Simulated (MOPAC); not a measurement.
# C9H12 (mesitylene): PM6-D3

Aim: the adiabatic ionisation energy of C9H12 (mesitylene) at PM6-D3, from 2 runs. 

The calculation is run with MOPAC 23.2.5.

9 further runs of the same task are left out: 9 set aside as unsound or not needed.

**The experiment to reproduce.**

From CRC Handbook of Chemistry and Physics, for the gas at 298.15 K: heat of formation -3.8 kcal/mol.

The results are compared with them further down.

### 1 Starting point

C9H12: 21 atoms, total charge 0, spin state singlet. As SMILES, `Cc1cc(C)cc(C)c1`. All atoms were displaced at random from a relaxed shape. The run starts from this shape.

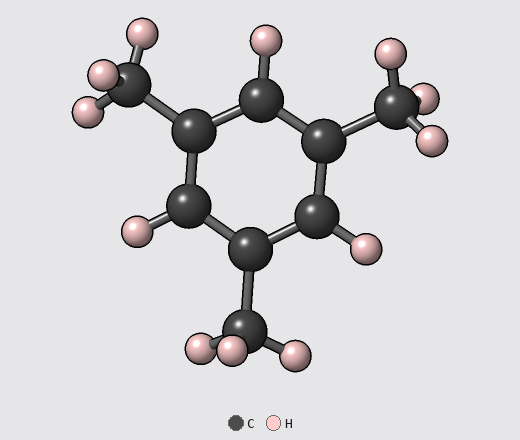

The structure, seen from a chosen angle (carbon dark grey, hydrogen pink).

### 2 A structure relaxation at PM6-D3

Contents of calc.mop:

```
gnorm=0.02 gradients bonds cycles=300 singlet disp pm6-d3 aux(precision=6) threads=1

Cc1cc(C)cc(C)c1
C      2.349296    -0.390485    -1.646705
C      1.139513    -0.197864    -0.787883
C     -0.125290    -0.132049    -1.359488
C     -1.257093     0.052590    -0.590222
C     -2.622079     0.099577    -1.245452
C     -1.121952     0.200939     0.795038
C      0.123187     0.132672     1.389561
C      0.269385     0.301120     2.859972
C      1.232683    -0.046913     0.589119
H      2.720719     0.587729    -1.976582
H      2.129126    -0.953795    -2.535857
H      3.146559    -0.874132    -1.082931
H     -0.201558    -0.251995    -2.447504
H     -2.554156     0.445804    -2.266571
H     -3.035990    -0.895032    -1.242383
H     -3.298363     0.735630    -0.682098
H     -2.002244     0.366320     1.390456
H      1.207198     0.709862     3.115621
H     -0.540810     0.905587     3.277598
H      0.195592    -0.702072     3.322872
H      2.223729    -0.103069     1.052228
```

On the command line:

```
$ mopac calc.mop
```

calc.out:

```text
MOPAC v23.2.5
PM6-D3 CALCULATION RESULTS
[...]
 *  GNORM      - EXIT WHEN GRADIENT NORM DROPS BELOW 0.020
[...]
           Empirical Formula: C9 H12  =    21 atoms
      MOLECULAR POINT GROUP   :   C1
[...]
 CYCLE:     1 TIME:   0.016 TIME LEFT:  2.00D  GRAD.:    90.320 HEAT: -7.331322
[...]
 CYCLE:    49 TIME:   0.008 TIME LEFT:  2.00D  GRAD.:     0.020 HEAT: -10.91845
[...]
     SCF FIELD WAS ACHIEVED
[...]
                              SUM =        -10.91845 KCAL/MOL = FINAL HEAT OF FORMATION
          TOTAL ENERGY            =      -1265.86256 EV
          ELECTRONIC ENERGY       =      -6643.56848 EV
          CORE-CORE REPULSION     =       5377.70592 EV
          COSMO AREA              =        176.56 SQUARE ANGSTROMS
          COSMO VOLUME            =        173.07 CUBIC ANGSTROMS
          GRADIENT NORM           =          0.01961          =       0.00428 PER ATOM
          IONIZATION POTENTIAL    =          9.027677 EV
          HOMO LUMO ENERGIES (EV) =         -9.028  0.736
          NO. OF FILLED LEVELS    =         24
          MOLECULAR WEIGHT        =        120.1938         POINT GROUP:  C1
[...]
                             CARTESIAN COORDINATES
   1    C        2.356714770    -0.387795824    -1.639977135
   2    C        1.139272437    -0.193186252    -0.793268820
   3    C       -0.127834006    -0.138588572    -1.391085193
   4    C       -1.267815123     0.058202139    -0.599186962
   5    C       -2.621722227     0.098378846    -1.233338635
   6    C       -1.141366873     0.199364643     0.790119299
   7    C        0.126369659     0.149047141     1.386632933
   8    C        0.260538136     0.285886747     2.869950174
   9    C        1.266937662    -0.047852326     0.595258675
  10    H        2.745690852     0.583476489    -1.979722230
  11    H        2.149294532    -0.986805711    -2.536387963
  12    H        3.167267278    -0.891101183    -1.096852207
  13    H       -0.225866400    -0.248694697    -2.466604020
[...]
              NET ATOMIC CHARGES AND DIPOLE CONTRIBUTIONS
  ATOM NO.   TYPE          CHARGE      No. of ELECS.   s-Pop       p-Pop
    1          C          -0.519411        4.5194     1.08488     3.43453
    2          C           0.218545        3.7815     1.08192     2.69954
    3          C          -0.365527        4.3655     1.11009     3.25543
    4          C           0.218583        3.7814     1.08191     2.69951
    5          C          -0.519400        4.5194     1.08488     3.43452
    6          C          -0.365726        4.3657     1.11010     3.25563
    7          C           0.218565        3.7814     1.08192     2.69951
    8          C          -0.519380        4.5194     1.08489     3.43449
    9          C          -0.365484        4.3655     1.11011     3.25538
   10          H           0.171165        0.8288     0.82883
   11          H           0.165978        0.8340     0.83402
   12          H           0.165775        0.8342     0.83423
[...]
 DIPOLE           X         Y         Z       TOTAL
 POINT-CHG.    -0.008    -0.058     0.007     0.059
 HYBRID        -0.002    -0.012     0.001     0.012
 SUM           -0.010    -0.070     0.009     0.071
[...]
 * JOB ENDED NORMALLY *
[...]
```

Wall time 0.26 s (1 thread of Arm Neoverse V1, shared host).

Steps, from the record of the run:

```
step  energy from the first frame kept (eV)  largest force (eV/Å)
   0                                 0.0000                1.9566
   2                                -0.0242                1.8700
   4                                -0.1434                0.3854
   6                                -0.1487                0.3817
   8                                -0.1514                0.2775
  10                                -0.1540                0.0867
  12                                -0.1545                0.1193
  14                                -0.1547                0.1229
  16                                -0.1549                0.0979
  18                                -0.1551                0.0249
  20                                -0.1553                0.0231
  22                                -0.1554                0.0151
  24                                -0.1555                0.0140
  26                                -0.1555                0.0120
  28                                -0.1555                0.0031
  30                                -0.1555                0.0033
  32                                -0.1555                0.0040
  34                                -0.1555                0.0029
  36                                -0.1556                0.0023
  38                                -0.1556                0.0014
  40                                -0.1556                0.0007
  42                                -0.1556                0.0006
  44                                -0.1556                0.0005
  46                                -0.1556                0.0004
  48                                -0.1556                0.0004
```

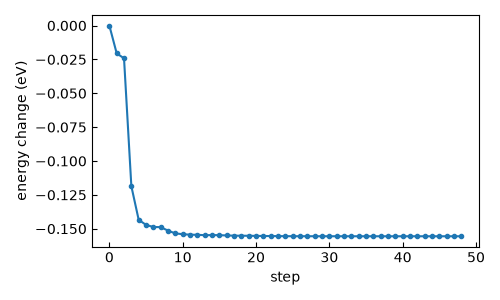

Energy along the run.

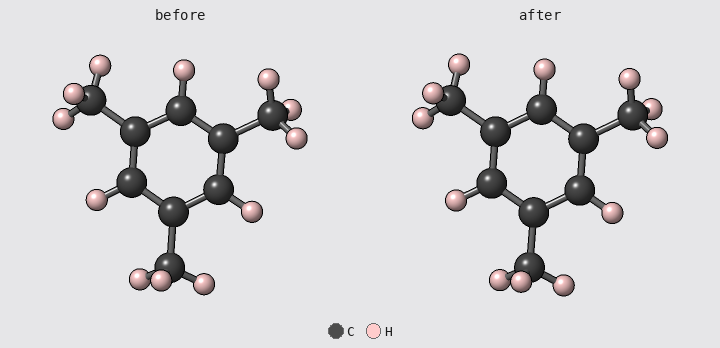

Before and after, at one scale.

After the run. Some bond lengths: C1–C2 1.496 Å, C2–C3 1.402 Å, C3–C4 1.402 Å, C4–C5 1.496 Å, C4–C6 1.402 Å, C6–C7 1.402 Å, C7–C8 1.496 Å, C2–C9 1.402 Å, C7–C9 1.402 Å, C1–H10 1.100 Å, C1–H11 1.098 Å, C1–H12 1.098 Å, C3–H13 1.086 Å, C5–H14 1.098 Å, C5–H15 1.100 Å, C5–H16 1.098 Å. Some angles: C1–C2–C3 120.0°, C1–C2–C9 120.0°, C3–C2–C9 120.0°, C2–C3–C4 120.0°, C3–C4–C5 120.0°, C3–C4–C6 120.0°, C5–C4–C6 119.9°, C4–C6–C7 120.0°, C6–C7–C8 120.0°, C6–C7–C9 120.0°.

### 3 The doublet cation: a structure relaxation at PM6-D3

Contents of job.mop:

```
PM6-D3 CYCLES=300 UHF CHARGE=1 DISP DOUBLET GNORM=0.05 AUX(PRECISION=9) THREADS=1
C9H12

C 2.356715 1 -0.387796 1 -1.639977 1
C 1.139272 1 -0.193186 1 -0.793269 1
C -0.127834 1 -0.138589 1 -1.391085 1
C -1.267815 1 0.058202 1 -0.599187 1
C -2.621722 1 0.098379 1 -1.233339 1
C -1.141367 1 0.199365 1 0.790119 1
C 0.126370 1 0.149047 1 1.386633 1
C 0.260538 1 0.285887 1 2.869950 1
C 1.266938 1 -0.047852 1 0.595259 1
H 2.745691 1 0.583476 1 -1.979722 1
H 2.149295 1 -0.986806 1 -2.536388 1
H 3.167267 1 -0.891101 1 -1.096852 1
H -0.225866 1 -0.248695 1 -2.466604 1
H -2.587424 1 0.458804 1 -2.269772 1
H -3.065051 1 -0.908151 1 -1.252710 1
H -3.317485 1 0.750063 1 -0.688595 1
H -2.024970 1 0.346269 1 1.403437 1
H 1.219809 1 0.732588 1 3.162686 1
H -0.531333 1 0.909866 1 3.304668 1
H 0.199668 1 -0.701013 1 3.352030 1
H 2.248311 1 -0.087821 1 1.057694 1
```

On the command line:

```
$ mopac job.mop
```

job.out:

```text
MOPAC v23.2.5
PM6-D3 CALCULATION RESULTS
[...]
 *  GNORM      - EXIT WHEN GRADIENT NORM DROPS BELOW 0.050
[...]
           Empirical Formula: C9 H12  =    21 atoms
      MOLECULAR POINT GROUP   :   C1
[...]
 CYCLE:     1 TIME:   0.102 TIME LEFT:  2.00D  GRAD.:   138.646 HEAT:  184.6077
[...]
 CYCLE:   271 TIME:   0.008 TIME LEFT:  2.00D  GRAD.:     0.044 HEAT:  179.3858
[...]
     SCF FIELD WAS ACHIEVED
[...]
                              SUM =        179.38575 KCAL/MOL = FINAL HEAT OF FORMATION
          TOTAL ENERGY            =      -1257.61047 EV
          ELECTRONIC ENERGY       =      -6608.60980 EV
          CORE-CORE REPULSION     =       5350.99933 EV
          COSMO AREA              =        176.36 SQUARE ANGSTROMS
          COSMO VOLUME            =        173.46 CUBIC ANGSTROMS
          GRADIENT NORM           =          0.04376          =       0.00955 PER ATOM
          IONIZATION POTENTIAL    =         14.543494 EV
          ALPHA SOMO LUMO (EV)    =        -14.543 -5.469
          BETA  SOMO LUMO (EV)    =        -14.573 -7.488
          NO. OF ALPHA ELECTRONS  =         24
          NO. OF BETA  ELECTRONS  =         23
          MOLECULAR WEIGHT        =        120.1938         POINT GROUP:  Cs
[...]
                             CARTESIAN COORDINATES
   1    C        2.349960572    -0.343163401    -1.637436733
   2    C        1.159227818    -0.172601963    -0.807408360
   3    C       -0.141788529    -0.127035016    -1.410040743
   4    C       -1.275680041     0.031698803    -0.648166583
   5    C       -2.633826372     0.075679773    -1.225408709
   6    C       -1.137668332     0.156740182     0.789247197
   7    C        0.173103666     0.127952469     1.411713190
   8    C        0.250309853     0.270791698     2.878529340
   9    C        1.281095075    -0.032465711     0.613159553
  10    H        2.757353482     0.641608678    -1.968927393
  11    H        2.177462034    -0.905224008    -2.576689586
  12    H        3.198418890    -0.838849469    -1.125079231
  13    H       -0.216688864    -0.223617066    -2.501907710
[...]
              NET ATOMIC CHARGES AND DIPOLE CONTRIBUTIONS
  ATOM NO.   TYPE          CHARGE      No. of ELECS.   s-Pop       p-Pop
    1          C          -0.605057        4.6051     1.09342     3.51163
    2          C           0.484136        3.5159     1.12030     2.39556
    3          C          -0.380004        4.3800     1.12899     3.25101
    4          C           0.259793        3.7402     1.09912     2.64109
    5          C          -0.548736        4.5487     1.08660     3.46213
    6          C          -0.123319        4.1233     1.17338     2.94994
    7          C           0.269126        3.7309     1.09999     2.63088
    8          C          -0.551120        4.5511     1.08689     3.46423
    9          C          -0.388872        4.3889     1.12798     3.26089
   10          H           0.241926        0.7581     0.75807
   11          H           0.223834        0.7762     0.77617
   12          H           0.224026        0.7760     0.77597
[...]
 DIPOLE           X         Y         Z       TOTAL
 POINT-CHG.     0.187     0.102    -0.113     0.242
 HYBRID         0.011     0.016    -0.006     0.020
 SUM            0.198     0.118    -0.119     0.260
[...]
                    (S**2)  =    0.805336
[...]
 * JOB ENDED NORMALLY *
[...]
```

Run time: 2.4 s. Hardware: 1 thread of Arm Neoverse V1, shared host.

Step by step:

```csv
step,energy from the first frame kept (eV),largest force (eV/Å)
0,0.0000,3.3393
11,-0.2162,0.0904
22,-0.2185,0.0250
33,-0.2196,0.0140
44,-0.2204,0.0209
55,-0.2212,0.0220
66,-0.2227,0.0190
77,-0.2240,0.0193
88,-0.2244,0.0514
99,-0.2246,0.0349
110,-0.2254,0.0417
121,-0.2256,0.0108
132,-0.2256,0.0055
143,-0.2256,0.0027
154,-0.2257,0.0024
165,-0.2257,0.0023
176,-0.2257,0.0027
187,-0.2257,0.0023
198,-0.2258,0.0050
209,-0.2260,0.0764
220,-0.2262,0.0057
231,-0.2261,0.0598
242,-0.2264,0.0028
253,-0.2264,0.0027
264,-0.2264,0.0016
270,-0.2264,0.0009
```

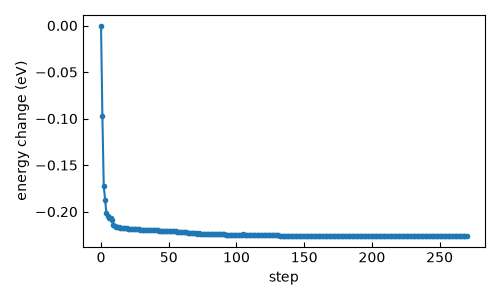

Energy along the run.

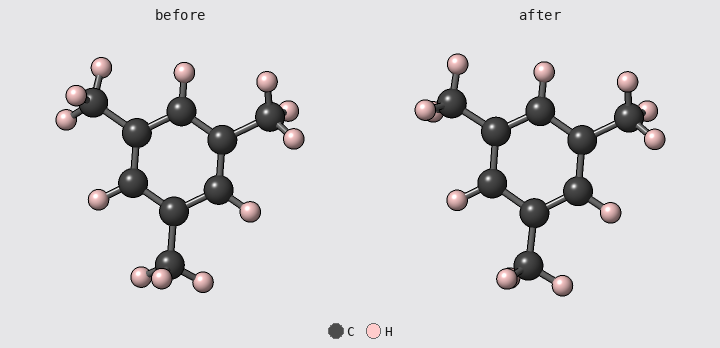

Before and after, at one scale.

After the run. Some bond lengths: C1–C2 1.461 Å, C2–C3 1.435 Å, C3–C4 1.375 Å, C4–C5 1.476 Å, C4–C6 1.449 Å, C6–C7 1.451 Å, C7–C8 1.476 Å, C2–C9 1.433 Å, C7–C9 1.375 Å, C1–H10 1.116 Å, C1–H11 1.108 Å, C1–H12 1.108 Å, C3–H13 1.099 Å, C5–H14 1.105 Å, C5–H15 1.108 Å, C5–H16 1.107 Å. Some angles: C1–C2–C3 120.3°, C1–C2–C9 120.3°, C3–C2–C9 119.4°, C2–C3–C4 121.2°, C3–C4–C5 123.0°, C3–C4–C6 118.7°, C5–C4–C6 118.2°, C4–C6–C7 120.6°, C6–C7–C8 118.1°, C6–C7–C9 118.7°.

### 4 Outcome

Level: PM6-D3.

| quantity | value |
| --- | --- |
| run 1, PM6-D3: total energy at the end | -46.51959 Eh |
| run 1, PM6-D3: dipole moment | 0.07 D |
| run 1, PM6-D3: HOMO energy | -9.03 eV |
| run 1, PM6-D3: LUMO energy | 0.74 eV |
| run 1, PM6-D3: HOMO–LUMO gap | 9.76 eV |
| run 1, PM6-D3: dispersion energy | -18.85 kJ/mol |
| run 1, PM6-D3: heat of formation | -10.9 kcal/mol |
| doublet cation: total energy at the end | -46.21633 Eh |
| doublet cation: HOMO energy (over α and β) | -14.54 eV |
| doublet cation: LUMO energy (over α and β) | -7.49 eV |
| doublet cation: dispersion energy | -18.82 kJ/mol |
| doublet cation: heat of formation | 179.4 kcal/mol |
| doublet cation: ⟨S²⟩ | 0.805 |
| adiabatic ionisation energy (to the doublet cation, no zero-point term) | 8.252 eV |

**Reading.** The adiabatic ionisation energy (to the doublet cation, no zero-point term) is 8.25 eV (796 kJ/mol). The optimisation (run 1, PM6-D3) took 48 steps and changed the energy by -0.156 eV. The measured heat of formation at 298 K is -3.8 kcal/mol (CRC Handbook of Chemistry and Physics); the method is off by -7.1 kcal/mol. The optimisation (doublet cation) took 270 steps and changed the energy by -0.226 eV.
